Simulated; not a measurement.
# Electron–phonon coupling in Ti

Ti (space group Fm3̄m, No. 225), a = 4.056 Å. Computed with PBEsol: phonons by linear response on 6 × 6 × 6 wavevectors and couplings interpolated to a 24 × 24 × 24 mesh, at the computed lattice constants.

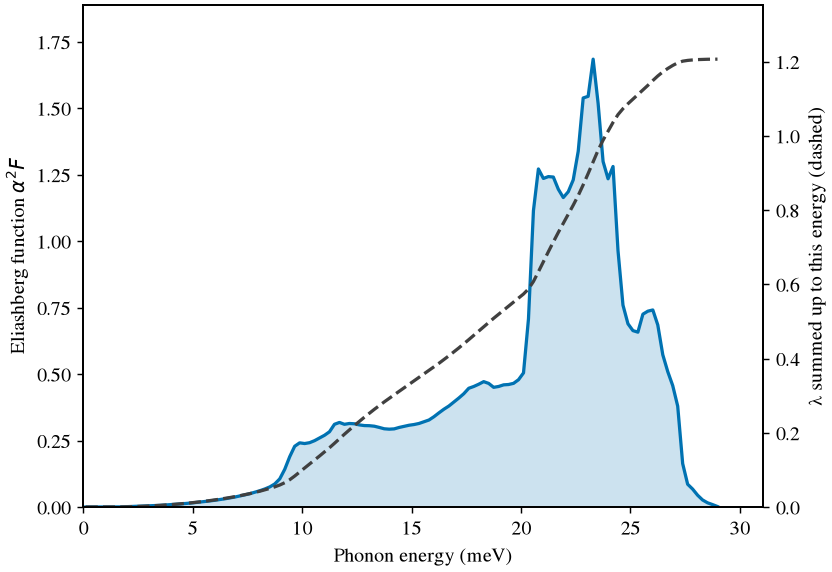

α²F counts the phonons at each energy, weighted by how strongly they scatter electrons at the Fermi level; λ is twice the integral of α²F(ω)/ω. The dashed line ends at λ = 1.21. Phonons under 20.5 meV supply half of it. The logarithmic mean of the phonon energies, weighted by the coupling, is 17.6 meV. With μ* = 0.1 for the Coulomb repulsion the Allen–Dynes formula turns these numbers into a superconducting transition near 20 K, an estimate that depends strongly on λ and μ*. Halving the mesh of the coupling within this run changes λ by 2 %, so it is settled no better than that.

Ti normally takes another structure (P6₃/mmc).

The underlying crystal structure is not the ambient form of Ti, or its cell was measured under non-ambient conditions.

Measured cost: 9.6 min on 4 threads of Arm Neoverse V2, shared host (DFPT phonons and electron-phonon coupling, PBEsol, Ti, 1 atom, k-mesh 18×18×18, cutoff 420 eV, q-mesh 6×6×6, dense mesh 24×24×24).
